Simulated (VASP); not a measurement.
ZrSn$_{2}$: geometry relaxation (part 1 of 3)

System: ZrSn$_{2}$ (6 atoms in the cell).
Method: Kohn-Sham DFT of a periodic cell, PBE, VASP PAW PBE potentials, minimal, no spin polarisation (VASP 6.6.1).

The structure derives from a Materials Project entry.

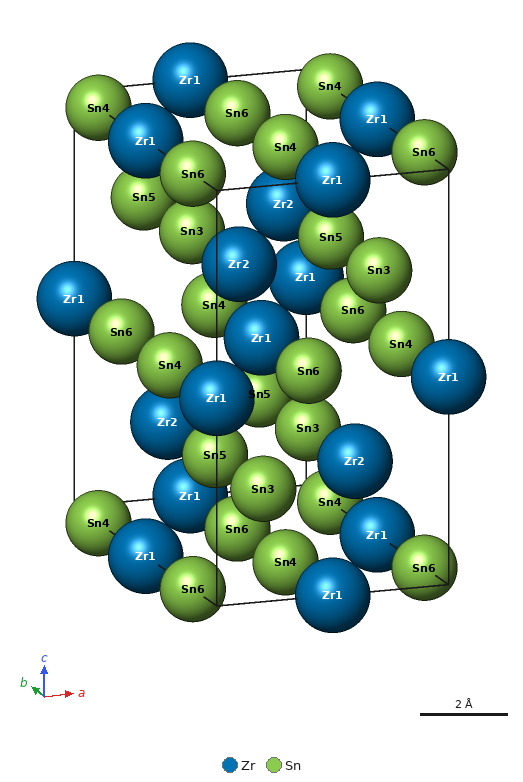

*The structure as given in the input (spheres-only view of the cell 4 times as large as that of the calculation, set on its symmetry axes, seen slightly off an axis; atoms are numbered from 1 in the order of the input).*

**Key numbers**

| quantity | value |
| --- | --- |
| outcome | converged |
| space group (tolerance 0.01 Å) | Fddd (70) |
| electrons treated | 40 |
| free energy | −35.0156 eV |
| Fermi energy | 7.556 eV |
| gap on the k-point mesh | none (metallic) |
| pressure | 0.02 GPa |
| final volume | 138.43 Å³ |
| largest force (length of the vector) at the end | 0.001 eV/Å |
| final cell | a = 6.970 Å, b = 5.753 Å, c = 5.633 Å, α = 75.48°, β = 53.04°, γ = 51.48° |
| hardware | 2 threads of AMD EPYC (Zen 3), 360 GiB of memory available, shared host |
| wall time | 1.7 min (CPU time 3.3 min) |
| peak memory | 0.18 GiB |

**INCAR**
```
ALGO = Normal
EDIFF = 1E-6
EDIFFG = -0.01
ENCUT = 300
GGA = PE
IBRION = 2
ISIF = 3
ISMEAR = 1
KPAR = 2
LASPH = T
LCHARG = F
LREAL = F
LWAVE = F
NELM = 80
NSW = 90
PREC = Accurate
SIGMA = 0.1
```

**KPOINTS**
```
k-points
0
Gamma
  4 4 4
```

**POSCAR**
```
ZrSn2
1.0
    0.0000000000      4.8309061500      4.9711096300
    2.8524473200      0.0000000000      4.9711096300
    2.8524473200      4.8309061500      0.0000000000
Zr Sn
2 4
Direct
    0.5000000000      0.5000000000      0.5000000000
    0.7500000000      0.7500000000      0.7500000000
    0.0807549100      0.4192450900      0.0807549100
    0.8307549100      0.1692450900      0.8307549100
    0.4192450900      0.0807549100      0.4192450900
    0.1692450900      0.8307549100      0.1692450900
```

Run as:
```bash
cat potpaw_PBE.64/Zr_sv/POTCAR potpaw_PBE.64/Sn/POTCAR > POTCAR
mpirun -np 2 vasp_std > vasp.out
```

**OSZICAR**
```
N       E                     dE             d eps       ncg     rms          rms(c)
DAV:   1     0.185578152448E+03    0.18558E+03   -0.14575E+04   992   0.982E+02
DAV:   2    -0.174595378358E+02   -0.20304E+03   -0.20064E+03  1032   0.271E+02
DAV:   3    -0.354216969893E+02   -0.17962E+02   -0.17859E+02  1536   0.569E+01
DAV:   4    -0.363912672918E+02   -0.96957E+00   -0.96784E+00  1168   0.125E+01
DAV:   5    -0.364153676496E+02   -0.24100E-01   -0.24098E-01  1352   0.201E+00    0.153E+01
DAV:   6    -0.351982524553E+02    0.12171E+01   -0.52730E+00  1096   0.104E+01    0.574E+00
DAV:   7    -0.350533477348E+02    0.14490E+00   -0.33801E-01  1384   0.280E+00    0.241E+00
DAV:   8    -0.350100616786E+02    0.43286E-01   -0.72754E-02  1112   0.134E+00    0.339E-01
DAV:   9    -0.350089595992E+02    0.11021E-02   -0.65063E-03  1272   0.384E-01    0.160E-01
DAV:  10    -0.350088549480E+02    0.10465E-03   -0.91129E-04  1320   0.190E-01    0.443E-02
DAV:  11    -0.350088704180E+02   -0.15470E-04   -0.43819E-05  1232   0.338E-02    0.866E-03
DAV:  12    -0.350088694320E+02    0.98606E-06   -0.11244E-05  1176   0.194E-02    0.268E-03
DAV:  13    -0.350088685684E+02    0.86363E-06   -0.53354E-07   808   0.366E-03
   1 F= -.35008869E+02 E0= -.35009221E+02  d E =-.350089E+02
       N       E                     dE             d eps       ncg     rms          rms(c)
DAV:   1    -0.351076549029E+02   -0.98785E-01   -0.34086E+00  1000   0.147E+01    0.268E+00
DAV:   2    -0.350233465291E+02    0.84308E-01   -0.40000E-01  1040   0.430E+00    0.843E-01
DAV:   3    -0.350101969717E+02    0.13150E-01   -0.70943E-02  1472   0.158E+00    0.350E-01
DAV:   4    -0.350105154965E+02   -0.31852E-03   -0.16073E-02  1384   0.432E-01    0.121E-01
DAV:   5    -0.350106776818E+02   -0.16219E-03   -0.38701E-03  1472   0.330E-01    0.162E-01
DAV:   6    -0.350110490063E+02   -0.37132E-03   -0.88728E-04  1584   0.111E-01    0.478E-02
DAV:   7    -0.350110327604E+02    0.16246E-04   -0.16277E-04  1240   0.532E-02    0.718E-03
DAV:   8    -0.350110326901E+02    0.70252E-07   -0.26243E-06   952   0.952E-03
   2 F= -.35011033E+02 E0= -.35011357E+02  d E =-.216412E-02
       N       E                     dE             d eps       ncg     rms          rms(c)
DAV:   1    -0.350336095991E+02   -0.22577E-01   -0.67863E-01   952   0.658E+00    0.121E+00
DAV:   2    -0.350175253763E+02    0.16084E-01   -0.75427E-02  1040   0.189E+00    0.386E-01
DAV:   3    -0.350146678294E+02    0.28575E-02   -0.14612E-02  1456   0.746E-01    0.180E-01
DAV:   4    -0.350147689574E+02   -0.10113E-03   -0.39090E-03  1392   0.225E-01    0.546E-02
DAV:   5    -0.350147717717E+02   -0.28143E-05   -0.76153E-04  1456   0.152E-01    0.663E-02
DAV:   6    -0.350148859312E+02   -0.11416E-03   -0.23672E-04  1600   0.593E-02    0.280E-02
DAV:   7    -0.350148879608E+02   -0.20295E-05   -0.59648E-05  1216   0.328E-02    0.406E-03
DAV:   8    -0.350148871971E+02    0.76361E-06   -0.91029E-07   744   0.522E-03
   3 F= -.35014887E+02 E0= -.35015221E+02  d E =-.601863E-02
       N       E                     dE             d eps       ncg     rms          rms(c)
DAV:   1    -0.350165080106E+02   -0.16200E-02   -0.74780E-02   872   0.192E+00    0.205E-01
DAV:   2    -0.350157225121E+02    0.78550E-03   -0.30558E-03  1152   0.326E-01    0.104E-01
DAV:   3    -0.350153944546E+02    0.32806E-03   -0.11101E-03  1248   0.202E-01    0.228E-02
DAV:   4    -0.350153979785E+02   -0.35239E-05   -0.94087E-05  1200   0.465E-02    0.891E-03
DAV:   5    -0.350153979007E+02    0.77768E-07   -0.11932E-05  1168   0.191E-02    0.674E-03
DAV:   6    -0.350153997982E+02   -0.18975E-05   -0.18449E-06   848   0.608E-03    0.199E-03
DAV:   7    -0.350153996877E+02    0.11048E-06   -0.79563E-07   648   0.481E-03
   4 F= -.35015400E+02 E0= -.35015618E+02  d E =-.512491E-03
       N       E                     dE             d eps       ncg     rms          rms(c)
DAV:   1    -0.350153997578E+02    0.40339E-07   -0.25802E-06   784   0.114E-02    0.136E-03
DAV:   2    -0.350153997483E+02    0.95820E-08   -0.14719E-07   600   0.240E-03
   5 F= -.35015400E+02 E0= -.35015618E+02  d E =-.512551E-03
       N       E                     dE             d eps       ncg     rms          rms(c)
DAV:   1    -0.350154935311E+02   -0.93773E-04   -0.16929E-03   896   0.244E-01    0.219E-02
DAV:   2    -0.350154868196E+02    0.67115E-05   -0.75733E-05  1112   0.442E-02    0.111E-02
DAV:   3    -0.350154824464E+02    0.43731E-05   -0.14593E-05  1176   0.227E-02    0.193E-03
DAV:   4    -0.350154825822E+02   -0.13575E-06   -0.51140E-07   728   0.409E-03
   6 F= -.35015483E+02 E0= -.35015697E+02  d E =-.828339E-04
       N       E                     dE             d eps       ncg     rms          rms(c)
DAV:   1    -0.350155549847E+02   -0.72538E-04   -0.39248E-03   896   0.371E-01    0.333E-02
DAV:   2    -0.350155398730E+02    0.15112E-04   -0.17544E-04  1112   0.673E-02    0.169E-02
DAV:   3    -0.350155300342E+02    0.98388E-05   -0.34107E-05  1200   0.346E-02    0.302E-03
DAV:   4    -0.350155302438E+02   -0.20959E-06   -0.11841E-06   792   0.614E-03
   7 F= -.35015530E+02 E0= -.35015739E+02  d E =-.130496E-03
       N       E                     dE             d eps       ncg     rms          rms(c)
DAV:   1    -0.350156386852E+02   -0.10865E-03   -0.61081E-03   872   0.530E-01    0.559E-02
DAV:   2    -0.350155831420E+02    0.55543E-04   -0.24892E-04  1096   0.907E-02    0.285E-02
DAV:   3    -0.350155584313E+02    0.24711E-04   -0.89488E-05  1176   0.588E-02    0.520E-03
DAV:   4    -0.350155585453E+02   -0.11402E-06   -0.37754E-06   912   0.115E-02
   8 F= -.35015559E+02 E0= -.35015743E+02  d E =-.283015E-04
```

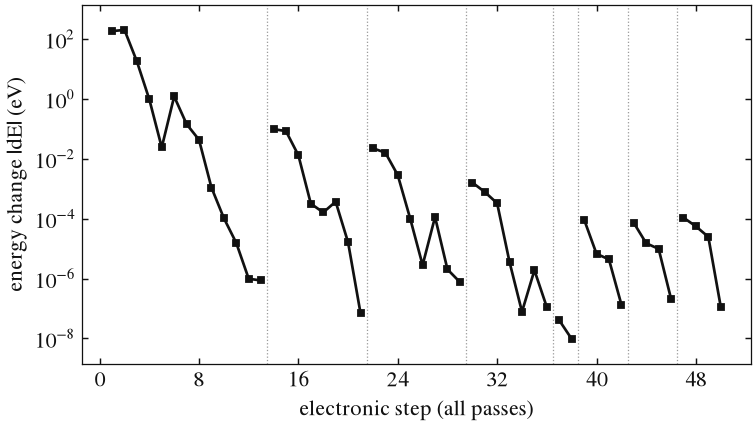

*Convergence of the self-consistent field: energy change |dE| against the electronic step. Each stretch between dotted lines is the SCF of one geometry step of a relaxation.*

The 8 ionic steps take 2 to 13 electronic steps each. The density is held fixed in the first few steps, and dE rises again when its update begins.

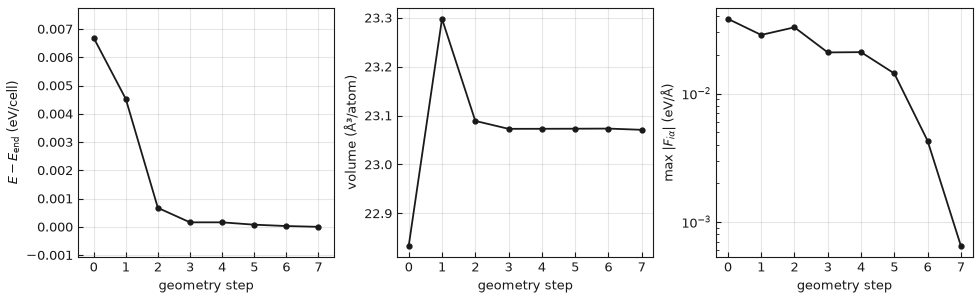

*Progress of the relaxation, step by step (steps are counted from 0).*

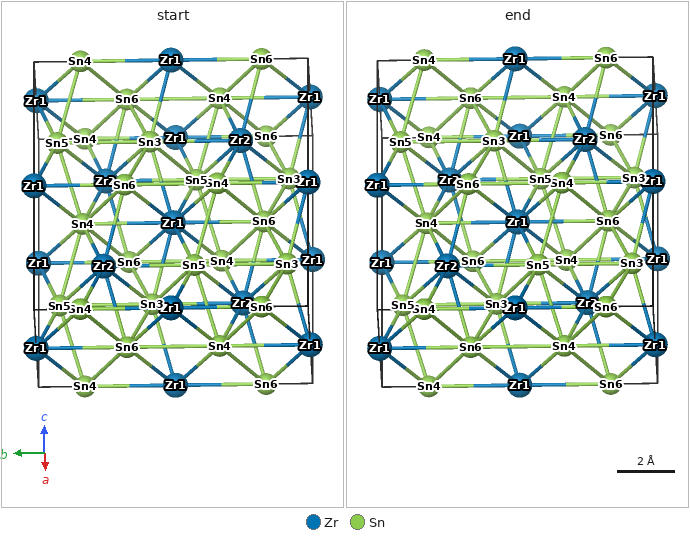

*Before (left) and after (right) the relaxation, at one scale (ball-and-stick view of the cell 4 times as large as that of the calculation, set on its symmetry axes, seen at an oblique angle).*

The largest moves relative to the cell, 0.006 Å, are those of Sn3, Sn4, Sn5 and Sn6. Zr stays in place. Cell: a 5.705 → 5.701 Å (−0.1 %), b 9.662 → 9.717 Å (+0.6 %), c 9.942 → 9.995 Å (+0.5 %). Volume +1.0 %. Distances before and after: Sn3–Sn5 3.270 → 3.302 Å, Sn3–Sn6 2.990 → 3.006 Å, Zr1–Sn4 3.196 → 3.208 Å, Zr1–Sn3 2.970 → 2.980 Å. The space group stays Fddd (No. 70). After 7 geometry steps the energy has fallen by 6.7 meV per cell of the calculation. The largest force component goes from 0.038 to 0.00065 eV/Å. (Atoms are counted from 1 in the order of the input.)

**Parts of OUTCAR**
```
EDIFF = 1E-6
   EDIFFG = -0.01
   ENCUT = 300
   GGA = PE
   IBRION = 2
   ISIF = 3
   ISMEAR = 1
   LASPH = T
   LREAL = F
   NELM = 80
   NSW = 90
   PREC = Accurate

 ion  position               nearest neighbor table
   1  0.500  0.500  0.500-   3 2.97   5 2.97   3 2.97   5 2.97   4 3.20   6 3.20   6 3.29   6 3.29
                             4 3.29   4 3.29   2 3.75   2 3.75   2 3.75   2 3.75
   2  0.750  0.750  0.750-   4 2.97   6 2.97   4 2.97   6 2.97   5 3.20   3 3.20   5 3.29   5 3.29
                             3 3.29   3 3.29   1 3.75   1 3.75   1 3.75   1 3.75
   3  0.081  0.419  0.081-   1 2.97   1 2.97   6 2.99   6 2.99   2 3.20   5 3.25   5 3.25   5 3.27
                             2 3.29   2 3.29   4 3.75   4 3.75   4 3.75   4 3.75
   4  0.831  0.169  0.831-   2 2.97   2 2.97   5 2.99   5 2.99   1 3.20   6 3.25   6 3.25   6 3.27
                             1 3.29   1 3.29   3 3.75   3 3.75   3 3.75   3 3.75
   5  0.419  0.081  0.419-   1 2.97   1 2.97   4 2.99   4 2.99   2 3.20   3 3.25   3 3.25   3 3.27
                             2 3.29   2 3.29   6 3.75   6 3.75   6 3.75   6 3.75
   6  0.169  0.831  0.169-   2 2.97   2 2.97   3 2.99   3 2.99   1 3.20   4 3.25   4 3.25   4 3.27
                             1 3.29   1 3.29   5 3.75   5 3.75   5 3.75   5 3.75

  LATTYP: Found a face centered orthorhombic cell.
 ALAT       =     5.7048946400
 B/A-ratio  =     1.6936004799
 C/A-ratio  =     1.7427524761

  Lattice vectors:

 A1 = (   0.0000000000,   4.8309061500,   4.9711096300)
 A2 = (   2.8524473200,   0.0000000000,   4.9711096300)
 A3 = (   2.8524473200,   4.8309061500,   0.0000000000)

Analysis of symmetry for initial positions (statically):
=====================================================================
 Subroutine PRICEL returns:
 Original cell was already a primitive cell.

 Routine SETGRP: Setting up the symmetry group for a
 face centered orthorhombic supercell.

 Subroutine GETGRP returns: Found  8 space group operations
 (whereof  4 operations were pure point group operations)
 out of a pool of  8 trial point group operations.

The static configuration has the point symmetry D_2 .
 The point group associated with its full space group is D_2h.

Analysis of symmetry for dynamics (positions and initial velocities):
=====================================================================
 Subroutine PRICEL returns:
 Original cell was already a primitive cell.

 Routine SETGRP: Setting up the symmetry group for a
 face centered orthorhombic supercell.

 Subroutine GETGRP returns: Found  8 space group operations
 (whereof  4 operations were pure point group operations)
 out of a pool of  8 trial point group operations.

The dynamic configuration has the point symmetry D_2 .
 The point group associated with its full space group is D_2h.

 Subroutine INISYM returns: Found  8 space group operations
 (whereof  4 operations are pure point group operations),
 and found     1 'primitive' translations

----------------------------------------------------------------------------------------

                                     Primitive cell

  volume of cell :     137.0028

  direct lattice vectors                    reciprocal lattice vectors
     0.000000000  4.830906150  4.971109630    -0.175288075  0.103500251  0.100581165
     2.852447320  0.000000000  4.971109630     0.175288075 -0.103500251  0.100581165
     2.852447320  4.830906150  0.000000000     0.175288075  0.103500251 -0.100581165

  length of vectors
     6.931780809  5.731351208  5.610179136     0.227056782  0.227056782  0.227056782

  position of ions in fractional coordinates (direct lattice)
     0.500000000  0.500000000  0.500000000
     0.750000000  0.750000000  0.750000000
     0.080754910  0.419245090  0.080754910
     0.830754910  0.169245090  0.830754910
     0.419245090  0.080754910  0.419245090
     0.169245090  0.830754910  0.169245090

  ion indices of the primitive-cell ions
   primitive index   ion index
                 1           1
                 2           2
                 3           3
                 4           4
                 5           5
                 6           6

----------------------------------------------------------------------------------------

 KPOINTS: k-points

Automatic generation of k-mesh.
 Grid dimensions read from file:
 generate k-points for:    4    4    4

 Generating k-lattice:

  Cartesian coordinates                     Fractional coordinates (reciprocal lattice)
    -0.043822019  0.025875063  0.025145291     0.250000000  0.000000000 -0.000000000
     0.043822019 -0.025875063  0.025145291     0.000000000  0.250000000  0.000000000
     0.043822019  0.025875063 -0.025145291    -0.000000000  0.000000000  0.250000000

  Length of vectors
     0.056764195  0.056764195  0.056764195

  Shift w.r.t. Gamma in fractional coordinates (k-lattice)
     0.000000000  0.000000000  0.000000000

 Subroutine IBZKPT returns following result:
 ===========================================

 Found     18 irreducible k-points:

 Following reciprocal coordinates:
            Coordinates               Weight
  0.000000  0.000000  0.000000      1.000000
  0.250000 -0.000000 -0.000000      8.000000
  0.500000 -0.000000 -0.000000      4.000000
  0.250000  0.250000  0.000000      2.000000
  0.500000  0.250000  0.000000      8.000000
 -0.250000  0.250000  0.000000      4.000000
  0.500000  0.500000  0.000000      1.000000
  0.250000  0.000000  0.250000      2.000000
  0.500000 -0.000000  0.250000      8.000000
 -0.250000  0.000000  0.250000      4.000000
  0.000000  0.250000  0.250000      2.000000
  0.500000  0.250000  0.250000      4.000000
 -0.250000  0.250000  0.250000      8.000000
 -0.250000  0.500000  0.250000      2.000000
  0.500000 -0.250000  0.250000      2.000000
  0.500000  0.000000  0.500000      1.000000
 -0.250000  0.250000  0.500000      2.000000
  0.000000  0.500000  0.500000      1.000000
```
